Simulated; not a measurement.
# Ti2FeS4: which magnetic order is lowest, part 2 of 3

Does Ti2FeS4 prefer parallel or opposed moments?

Plane-wave spin-polarised DFT; first run at PBEsol with U = 4.5 eV on Fe d and U = 3 eV on Ti d; each input names its own settings.

So far, largest site moment (μB): step 2 (run 1 (ferro +++)) 3.34.

### 3. Start 2: ferri ++−

Level of this step: PBEsol with U = 3 eV on Ti d and U = 4.5 eV on Fe d; plane-wave spin-polarised DFT, collinear, default PAW files, self-consistent single point.

Opposed moments come next; the k mesh has the same density, so that energies compare.

The shells start from the occupation matrices of the lowest run so far, in the hope that the orders share one orbital state.

input.yaml

```yaml
crystal:
  lattice:
    - [6.42529, -1.681109, 0.0]
    - [6.42529, 1.681109, 0.0]
    - [-2.670442, 0.0, 5.269907]
  atoms:
    - { symbol: Ti, position: [0.255098, 0.255098, 0.244938], spin: 1.0 }
    - { symbol: Ti, position: [0.744902, 0.744902, 0.755062], spin: 1.0 }
    - { symbol: Fe, position: [0.0, 0.0, 0.0], spin: -4.0 }
    - { symbol: S, position: [0.881369, 0.881369, 0.20649] }
    - { symbol: S, position: [0.118631, 0.118631, 0.79351] }
    - { symbol: S, position: [0.376375, 0.376375, 0.709026] }
    - { symbol: S, position: [0.623625, 0.623625, 0.290974] }
magnetization:
  spin_polarized: true
kpoints:
  mp_grid: { grid: [8, 8, 4] }
hamiltonian:
  xc: pbesol
  hubbard:
    occupation_matrices:
      a0_more:
        matrix:
          - [0.3314, 0.0221, -0.0865, 0.0443, -0.001]
          - [0.0221, 0.4988, -0.2664, 0.219, 0.0194]
          - [-0.0865, -0.2664, 0.416, -0.2003, -0.0392]
          - [0.0443, 0.219, -0.2003, 0.3224, 0.0349]
          - [-0.001, 0.0194, -0.0392, 0.0349, 0.3471]
      a0_less:
        matrix:
          - [0.2489, -0.0443, -0.0013, -0.0035, -0.0065]
          - [-0.0443, 0.1056, 0.007, -0.015, -0.0031]
          - [-0.0013, 0.007, 0.0922, 0.0049, 0.0208]
          - [-0.0035, -0.015, 0.0049, 0.0997, -0.0003]
          - [-0.0065, -0.0031, 0.0208, -0.0003, 0.2593]
      a1_more:
        matrix:
          - [0.3314, 0.0221, 0.0865, 0.0443, 0.001]
          - [0.0221, 0.4988, 0.2664, 0.219, -0.0194]
          - [0.0865, 0.2664, 0.416, 0.2003, -0.0392]
          - [0.0443, 0.219, 0.2003, 0.3224, -0.0349]
          - [0.001, -0.0194, -0.0392, -0.0349, 0.3471]
      a1_less:
        matrix:
          - [0.2489, -0.0443, 0.0013, -0.0035, 0.0065]
          - [-0.0443, 0.1056, -0.007, -0.015, 0.0031]
          - [0.0013, -0.007, 0.0922, -0.0049, 0.0208]
          - [-0.0035, -0.015, -0.0049, 0.0997, 0.0003]
          - [0.0065, 0.0031, 0.0208, 0.0003, 0.2593]
      a2_more:
        matrix:
          - [0.9936, 0.0014, 0.0, 0.0038, 0.0]
          - [0.0014, 0.9811, 0.0, 0.0, 0.0]
          - [0.0, 0.0, 0.988, 0.0, 0.0044]
          - [0.0038, 0.0, 0.0, 0.9812, 0.0]
          - [0.0, 0.0, 0.0044, 0.0, 0.9911]
      a2_less:
        matrix:
          - [0.0584, -0.0277, 0.0, -0.0086, 0.0]
          - [-0.0277, 0.543, 0.0, -0.3368, 0.0]
          - [0.0, 0.0, 0.1887, 0.0, -0.0524]
          - [-0.0086, -0.3368, 0.0, 0.6431, 0.0]
          - [0.0, 0.0, -0.0524, 0.0, 0.0741]
    sites:
      - { site: 0, l: d, u_eff: 3.0, starting_ns: [{ spin: up, occupation_matrix: a0_more }, { spin: down, occupation_matrix: a0_less }] }
      - { site: 1, l: d, u_eff: 3.0, starting_ns: [{ spin: up, occupation_matrix: a1_more }, { spin: down, occupation_matrix: a1_less }] }
      - { site: 2, l: d, u_eff: 4.5, starting_ns: [{ spin: up, occupation_matrix: a2_less }, { spin: down, occupation_matrix: a2_more }] }
    projectors: ortho-atomic
scf:
  occupations: { method: fermi_dirac, width: 0.02 }
  lower_state_search: "off"
checkpoint:
  write: ground.run
  compress: false
  write_wavefunctions: false
  write_every: 100000
```

Started as:

```bash
dft run input.yaml --threads 8 --pin off --max-ram 15360MiB --backend cpu --events-out ev --progress --plain --runs-dir out
```

Numbers of over 12 decimals in the logs are rounded to 6 here.

The program printed:

```text
Warning: crystal.symmetry: narrowed to the stabiliser of the occupation matrices — unitary ops 4 → 2; lowered by the specified shells (site 0, l: d), (site 1, l: d); largest admitted image defect 8.9e-16, smallest excluded 5.3e-1 — at a splitting's scale: the group the occupation matrices' own texture admits
[...]
Crystal: 7 atoms, lattice volume = 113.847 Å³
Basis set: ecut = 420 eV, 2235 PW (Γ)
Bands: 42, of which v1, the nominal top of the filled ones, is band 32 counted from 1 (31 counted from 0)
Symmetry: 2 space group operations
k-points: 78 of 256 (time reversal used)
[...]
Starting moments: Σ|m| = 6 μB on 3 of 7 sites
[...]
SCF iter   1: F=—  HF=-12939.749821 eV  |F-HF|=—  |Δ(HF+E_count)|=         —  Δρ=5.74e-2 (↑5.74e-2 ↓4.74e-2)  dr2=2.98e1  dr2_m=4.64e-1  M=-1.935 μB ∫|m|=6.083 μB  β_m=1.00  ethr=3.10e-3  ⟨swp⟩=6.4  Hψ=25758  notcnv=0
[...]
SCF iter  30: F=-12936.744044 eV  HF=-12936.744044 eV  |F-HF|=7.56e-9  |Δ(HF+E_count)|=   1.05e-7  Δρ=3.63e-6 (↑3.63e-6 ↓7.74e-7)  dr2=9.73e-9  dr2_m=3.28e-9  M=-2.000 μB ∫|m|=5.394 μB  ethr=6.22e-11  ⟨swp⟩=1.0  Hψ=18819  notcnv=0
SCF 1 converged in 30 iterations: F = -12936.744044 eV  dr2 = 9.73e-9
[...]
SCF converged after 30 iterations
an eigenvalue changed by more than its tolerance at an iteration that met the thresholds in force, so the SCF went on 1 time: the last check found none over its tolerance
Magnetization: -2.0000 μB (31.0000 up, 33.0000 down)
Absolute magnetization: 5.3858 μB (∫|ρ↑−ρ↓|, with the PAW one-centre terms)
[...]
Per-site moments (μB) at R_I (Å): [(0.651764, 0.997188), (0.651764, 0.997188), (-3.243032, 0.966826), (-0.047759, 0.966826), (-0.047759, 0.966826), (-0.054603, 0.996526), (-0.054603, 0.996526)]
Free energy (F): -12936.744044 eV
[...]
Internal energy: -12936.744044 eV  (E = F + TS)
E sigma→0 (E₀):  -12936.744044 eV
Fermi energy:    11.061405 eV
[...]
--- Specified on-site occupations, and those of the state reported ---
  electrons in the specified blocks: 11.8851 specified, 11.9624 found
  site 2 (l=d) ↑: largest change of an orbital's occupation 0.2339; electrons 1.5073 specified, 1.5792 found; spectral distance 0.0606
[...]
site 1 (l=d) ↓: largest change of an orbital's occupation 0.0397; electrons 0.8057 specified, 0.9316 found; spectral distance 0.0608
[...]
Occupation matrices written to <dir>
```

Elapsed: 49 s, on 8 threads of Arm Neoverse N1, shared host; peak memory 1 GiB; 6.4 min of CPU time.

Site moment by atom:

```tsv
atom	site moment (μB)
Ti1	0.65
Ti2	0.65
Fe3	-3.24
S4	-0.05
S5	-0.05
S6	-0.05
S7	-0.05
```

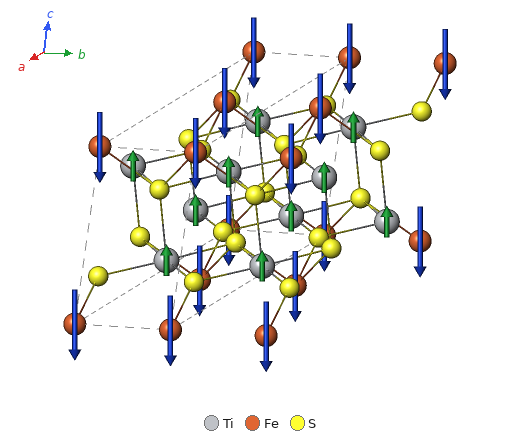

Site moment as arrows, the longest 3.24 μB. Up and down stand for the sign. Arrows give size and sign along the axis of quantisation, drawn up and down the page. Each arrow also spans its atom, so small moments look longer than they are. The two directions have two colours. 1×2×1 conventional cells are drawn. Some periodic images of atoms are drawn too.

The run ends ferrimagnetic, with moments up to 3.24 μB, 22.9 meV an atom below the first run in free energy.

### 4. Order 3, typed as antiferro q=(1/2,1/2,1/2) +−−+−+

Wavevectors q are in fractions of the reciprocal vectors of the first cell as typed.

To compare like with like, the orbital state of the lowest run so far is carried over.

This order needs a doubled cell of 14 atoms.

input.yaml

```yaml
crystal:
  lattice:
    - [12.85058, -3.362218, 0.0]
    - [12.85058, 0.0, 0.0]
    - [3.754848, -1.681109, 5.269907]
  atoms:
    - { symbol: Ti, position: [0.877531, 0.255098, 0.244938], spin: 1.0 }
    - { symbol: Ti, position: [0.377531, 0.255098, 0.244938], spin: -1.0 }
    - { symbol: Ti, position: [0.622469, 0.744902, 0.755062], spin: -1.0 }
    - { symbol: Ti, position: [0.122469, 0.744902, 0.755062], spin: 1.0 }
    - { symbol: Fe, position: [0.0, 0.0, 0.0], spin: -4.0 }
    - { symbol: Fe, position: [0.5, 0.0, 0.0], spin: 4.0 }
    - { symbol: S, position: [0.896755, 0.881369, 0.20649] }
    - { symbol: S, position: [0.396755, 0.881369, 0.20649] }
    - { symbol: S, position: [0.603245, 0.118631, 0.79351] }
    - { symbol: S, position: [0.103245, 0.118631, 0.79351] }
    - { symbol: S, position: [0.645487, 0.376375, 0.709026] }
    - { symbol: S, position: [0.145487, 0.376375, 0.709026] }
    - { symbol: S, position: [0.854513, 0.623625, 0.290974] }
    - { symbol: S, position: [0.354513, 0.623625, 0.290974] }
magnetization:
  spin_polarized: true
kpoints:
  mp_grid: { grid: [7, 7, 7] }
hamiltonian:
  xc: pbesol
  hubbard:
    occupation_matrices:
      a0_more:
        matrix:
          - [0.3072, 0.0361, -0.0701, 0.0507, -0.0004]
          - [0.0361, 0.533, -0.2422, 0.2303, 0.0205]
          - [-0.0701, -0.2422, 0.3126, -0.1808, -0.0234]
          - [0.0507, 0.2303, -0.1808, 0.3365, 0.0313]
          - [-0.0004, 0.0205, -0.0234, 0.0313, 0.3089]
      a0_less:
        matrix:
          - [0.2819, -0.0534, -0.0015, -0.0002, -0.007]
          - [-0.0534, 0.1192, 0.0096, -0.0036, -0.0044]
          - [-0.0015, 0.0096, 0.1172, 0.0076, 0.0183]
          - [-0.0002, -0.0036, 0.0076, 0.1151, -0.001]
          - [-0.007, -0.0044, 0.0183, -0.001, 0.2982]
      a1_more:
        matrix:
          - [0.3072, 0.0361, 0.0701, 0.0507, 0.0004]
          - [0.0361, 0.533, 0.2422, 0.2303, -0.0205]
          - [0.0701, 0.2422, 0.3126, 0.1808, -0.0234]
          - [0.0507, 0.2303, 0.1808, 0.3365, -0.0313]
          - [0.0004, -0.0205, -0.0234, -0.0313, 0.3089]
      a1_less:
        matrix:
          - [0.2819, -0.0534, 0.0015, -0.0002, 0.007]
          - [-0.0534, 0.1192, -0.0096, -0.0036, 0.0044]
          - [0.0015, -0.0096, 0.1172, -0.0076, 0.0183]
          - [-0.0002, -0.0036, -0.0076, 0.1151, 0.001]
          - [0.007, 0.0044, 0.0183, 0.001, 0.2982]
      a2_more:
        matrix:
          - [0.9928, 0.0017, 0.0, 0.0028, 0.0]
          - [0.0017, 0.9786, 0.0, 0.0005, 0.0]
          - [0.0, 0.0, 0.9849, 0.0, 0.0055]
          - [0.0028, 0.0005, 0.0, 0.9773, 0.0]
          - [0.0, 0.0, 0.0055, 0.0, 0.9899]
      a2_less:
        matrix:
          - [0.1312, -0.1592, 0.0, 0.1517, 0.0]
          - [-0.1592, 0.4939, 0.0, -0.2684, 0.0]
          - [0.0, 0.0, 0.1824, 0.0, -0.0535]
          - [0.1517, -0.2684, 0.0, 0.6951, 0.0]
          - [0.0, 0.0, -0.0535, 0.0, 0.0765]
    sites:
      - { site: 0, l: d, u_eff: 3.0, starting_ns: [{ spin: up, occupation_matrix: a0_more }, { spin: down, occupation_matrix: a0_less }] }
      - { site: 1, l: d, u_eff: 3.0, starting_ns: [{ spin: up, occupation_matrix: a0_less }, { spin: down, occupation_matrix: a0_more }] }
      - { site: 2, l: d, u_eff: 3.0, starting_ns: [{ spin: up, occupation_matrix: a1_less }, { spin: down, occupation_matrix: a1_more }] }
      - { site: 3, l: d, u_eff: 3.0, starting_ns: [{ spin: up, occupation_matrix: a1_more }, { spin: down, occupation_matrix: a1_less }] }
      - { site: 4, l: d, u_eff: 4.5, starting_ns: [{ spin: up, occupation_matrix: a2_less }, { spin: down, occupation_matrix: a2_more }] }
      - { site: 5, l: d, u_eff: 4.5, starting_ns: [{ spin: up, occupation_matrix: a2_more }, { spin: down, occupation_matrix: a2_less }] }
    projectors: ortho-atomic
scf:
  occupations: { method: fermi_dirac, width: 0.02 }
  lower_state_search: "off"
checkpoint:
  write: ground.run
  compress: false
  write_wavefunctions: false
  write_every: 100000
```

The program printed:

```text
[...]
Crystal: 14 atoms, lattice volume = 227.694 Å³
Basis set: ecut = 420 eV, 4477 PW (Γ)
Bands: 84, of which v1, the nominal top of the filled ones, is band 64 counted from 1 (63 counted from 0)
Symmetry: 2 space group operations
k-points: 100 of 343 (time reversal used)
[...]
Starting moments: Σ|m| = 12 μB on 6 of 14 sites
[...]
Free energy (F): -25873.407852 eV
[...]
Internal energy: -25873.407852 eV  (E = F + TS)
E sigma→0 (E₀):  -25873.407852 eV
Entropy (-TS):   -0.000000 eV (-0.000 meV/atom)
Fermi energy:    11.081743 eV
[...]
--- Specified on-site occupations, and those of the state reported ---
  electrons in the specified blocks: 23.9244 specified, 23.8875 found
[...]
and 4 further, of a largest change up to 0.0244
Occupation matrices written to <dir>
[key lines of the parts left out:]
SCF converged after 36 iterations
Magnetization: 0.0000 μB (64.0000 up, 64.0000 down)
```

Run time: 3.4 min. Hardware: 8 threads; peak memory 3.3 GiB; 27 min of CPU time.

Site moment by atom:

```tsv
atom	site moment (μB)
Ti1	0.68
Ti2	-0.68
Ti3	-0.68
Ti4	0.68
Fe5	-3.28
Fe6	3.28
S7	-0.02
S8	0.02
S9	0.02
S10	-0.02
S11	-0.05
S12	0.05
S13	0.05
S14	-0.05
```

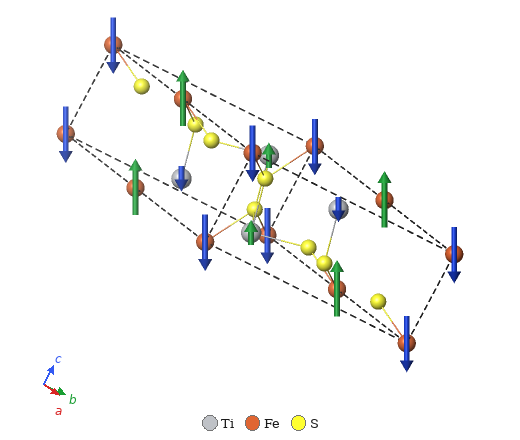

Site moment as arrows, the longest 3.28 μB. Up and down stand for the sign. Arrows give size and sign along the axis of quantisation, drawn up and down the page. Each arrow also spans its atom, so small moments look longer than they are. The two directions have two colours. Bonds to atoms that aren't drawn are left out. Some periodic images of atoms are drawn too.

The run ends antiferromagnetic, with moments up to 3.28 μB, 17.2 meV an atom below the first run in free energy.

### 5. Start 4: antiferro q=(1/2,1/2,1/2) +−−++−

A self-consistent run from these starting moments shows which magnetic state they lead to.

To compare like with like, the orbital state of the lowest run so far is carried over.

This order needs a doubled cell of 14 atoms.

input.yaml: that of step 4 with these lines changed.

```diff
@@ -10,4 +10,4 @@
     - { symbol: Ti, position: [0.122469, 0.744902, 0.755062], spin: 1.0 }
-    - { symbol: Fe, position: [0.0, 0.0, 0.0], spin: -4.0 }
-    - { symbol: Fe, position: [0.5, 0.0, 0.0], spin: 4.0 }
+    - { symbol: Fe, position: [0.0, 0.0, 0.0], spin: 4.0 }
+    - { symbol: Fe, position: [0.5, 0.0, 0.0], spin: -4.0 }
     - { symbol: S, position: [0.896755, 0.881369, 0.20649] }
@@ -75,4 +75,4 @@
       - { site: 3, l: d, u_eff: 3.0, starting_ns: [{ spin: up, occupation_matrix: a1_more }, { spin: down, occupation_matrix: a1_less }] }
-      - { site: 4, l: d, u_eff: 4.5, starting_ns: [{ spin: up, occupation_matrix: a2_less }, { spin: down, occupation_matrix: a2_more }] }
-      - { site: 5, l: d, u_eff: 4.5, starting_ns: [{ spin: up, occupation_matrix: a2_more }, { spin: down, occupation_matrix: a2_less }] }
+      - { site: 4, l: d, u_eff: 4.5, starting_ns: [{ spin: up, occupation_matrix: a2_more }, { spin: down, occupation_matrix: a2_less }] }
+      - { site: 5, l: d, u_eff: 4.5, starting_ns: [{ spin: up, occupation_matrix: a2_less }, { spin: down, occupation_matrix: a2_more }] }
     projectors: ortho-atomic
```

The program printed:

```text
[...]
Crystal: 14 atoms, lattice volume = 227.694 Å³
Basis set: ecut = 420 eV, 4477 PW (Γ)
Bands: 84, of which v1, the nominal top of the filled ones, is band 64 counted from 1 (63 counted from 0)
Symmetry: 2 space group operations
k-points: 100 of 343 (time reversal used)
[...]
Starting moments: Σ|m| = 12 μB on 6 of 14 sites
[...]
Free energy (F): -25873.306998 eV
[...]
Internal energy: -25873.306998 eV  (E = F + TS)
E sigma→0 (E₀):  -25873.306998 eV
Fermi energy:    11.192302 eV
[...]
--- Specified on-site occupations, and those of the state reported ---
  electrons in the specified blocks: 23.9244 specified, 23.8420 found
[...]
and 4 further, of a largest change up to 0.0286
Occupation matrices written to <dir>
[key lines of the parts left out:]
SCF converged after 29 iterations
Magnetization: 0.0000 μB (64.0000 up, 64.0000 down)
```

It took 2.7 min on 8 threads; peak memory 3.3 GiB.

The run ends antiferromagnetic, with moments up to 3.29 μB, 9.99 meV an atom below the first run in free energy.

### 6. Run 5 (antiferro q=(0,0,1/2) +−−+−+)

The shells start from the occupation matrices of the lowest run so far, in the hope that the orders share one orbital state.

The cell is doubled to 14 atoms to hold this order.

This run holds the same structure in another cell (a 13.283 → 6.642 Å, b 12.851 → 6.642 Å, c 6.686 → 11.816 Å, α 55.8 → 115.9°, β 52.6 → 115.9°, γ 14.7 → 29.3°).

input.yaml: that of step 5 with these lines changed.

```diff
@@ -2,20 +2,20 @@
   lattice:
-    - [12.85058, -3.362218, 0.0]
-    - [12.85058, 0.0, 0.0]
-    - [3.754848, -1.681109, 5.269907]
+    - [6.42529, -1.681109, 0.0]
+    - [6.42529, 1.681109, 0.0]
+    - [-5.340884, 0.0, 10.539814]
   atoms:
-    - { symbol: Ti, position: [0.877531, 0.255098, 0.244938], spin: 1.0 }
-    - { symbol: Ti, position: [0.377531, 0.255098, 0.244938], spin: -1.0 }
-    - { symbol: Ti, position: [0.622469, 0.744902, 0.755062], spin: -1.0 }
-    - { symbol: Ti, position: [0.122469, 0.744902, 0.755062], spin: 1.0 }
-    - { symbol: Fe, position: [0.0, 0.0, 0.0], spin: 4.0 }
-    - { symbol: Fe, position: [0.5, 0.0, 0.0], spin: -4.0 }
-    - { symbol: S, position: [0.896755, 0.881369, 0.20649] }
-    - { symbol: S, position: [0.396755, 0.881369, 0.20649] }
-    - { symbol: S, position: [0.603245, 0.118631, 0.79351] }
-    - { symbol: S, position: [0.103245, 0.118631, 0.79351] }
-    - { symbol: S, position: [0.645487, 0.376375, 0.709026] }
-    - { symbol: S, position: [0.145487, 0.376375, 0.709026] }
-    - { symbol: S, position: [0.854513, 0.623625, 0.290974] }
-    - { symbol: S, position: [0.354513, 0.623625, 0.290974] }
+    - { symbol: Ti, position: [0.255098, 0.255098, 0.122469], spin: 1.0 }
+    - { symbol: Ti, position: [0.255098, 0.255098, 0.622469], spin: -1.0 }
+    - { symbol: Ti, position: [0.744902, 0.744902, 0.377531], spin: -1.0 }
+    - { symbol: Ti, position: [0.744902, 0.744902, 0.877531], spin: 1.0 }
+    - { symbol: Fe, position: [0.0, 0.0, 0.0], spin: -4.0 }
+    - { symbol: Fe, position: [0.0, 0.0, 0.5], spin: 4.0 }
+    - { symbol: S, position: [0.881369, 0.881369, 0.103245] }
+    - { symbol: S, position: [0.881369, 0.881369, 0.603245] }
+    - { symbol: S, position: [0.118631, 0.118631, 0.396755] }
+    - { symbol: S, position: [0.118631, 0.118631, 0.896755] }
+    - { symbol: S, position: [0.376375, 0.376375, 0.354513] }
+    - { symbol: S, position: [0.376375, 0.376375, 0.854513] }
+    - { symbol: S, position: [0.623625, 0.623625, 0.145487] }
+    - { symbol: S, position: [0.623625, 0.623625, 0.645487] }
 magnetization:
@@ -23,3 +23,3 @@
 kpoints:
-  mp_grid: { grid: [7, 7, 7] }
+  mp_grid: { grid: [8, 8, 2] }
 hamiltonian:
@@ -75,4 +75,4 @@
       - { site: 3, l: d, u_eff: 3.0, starting_ns: [{ spin: up, occupation_matrix: a1_more }, { spin: down, occupation_matrix: a1_less }] }
-      - { site: 4, l: d, u_eff: 4.5, starting_ns: [{ spin: up, occupation_matrix: a2_more }, { spin: down, occupation_matrix: a2_less }] }
-      - { site: 5, l: d, u_eff: 4.5, starting_ns: [{ spin: up, occupation_matrix: a2_less }, { spin: down, occupation_matrix: a2_more }] }
+      - { site: 4, l: d, u_eff: 4.5, starting_ns: [{ spin: up, occupation_matrix: a2_less }, { spin: down, occupation_matrix: a2_more }] }
+      - { site: 5, l: d, u_eff: 4.5, starting_ns: [{ spin: up, occupation_matrix: a2_more }, { spin: down, occupation_matrix: a2_less }] }
     projectors: ortho-atomic
```

The program printed:

```text
[...]
Crystal: 14 atoms, lattice volume = 227.694 Å³
Basis set: ecut = 420 eV, 4467 PW (Γ)
Bands: 84, of which v1, the nominal top of the filled ones, is band 64 counted from 1 (63 counted from 0)
Symmetry: 2 space group operations
k-points: 42 of 128 (time reversal used)
[...]
Starting moments: Σ|m| = 12 μB on 6 of 14 sites
[...]
Free energy (F): -25873.463875 eV
[...]
Internal energy: -25873.463875 eV  (E = F + TS)
E sigma→0 (E₀):  -25873.463875 eV
Fermi energy:    11.090283 eV
[...]
--- Specified on-site occupations, and those of the state reported ---
  electrons in the specified blocks: 23.9244 specified, 23.9174 found
[...]
and 4 further, of a largest change up to 0.0080
Occupation matrices written to <dir>
[key lines of the parts left out:]
SCF converged after 26 iterations
Magnetization: 0.0000 μB (64.0000 up, 64.0000 down)
```

Elapsed: 57 s, on 8 threads; peak memory 1.9 GiB; 7.3 min of CPU time.

The run ends antiferromagnetic, with moments up to 3.25 μB, 21.2 meV an atom below the first run in free energy.

(Continued in part 3 of 3.)

[Logs and program files are shortened in this print: banners, set-up blocks, solver, clock and traceback lines can be left out without a mark of their own.]

[Logs are printed without paths, hosts, clocks, repeated set-up lines and the standing remarks that a program may print on its own settings, such as how far it seeks lower states.]

[Hosts, paths, dates, database ids (printed as entryN), source tags and the programs' standing remarks are cut or masked in the printed files.]

[Where a cell is said to come from a database of computed structures, the database is the Materials Project.]
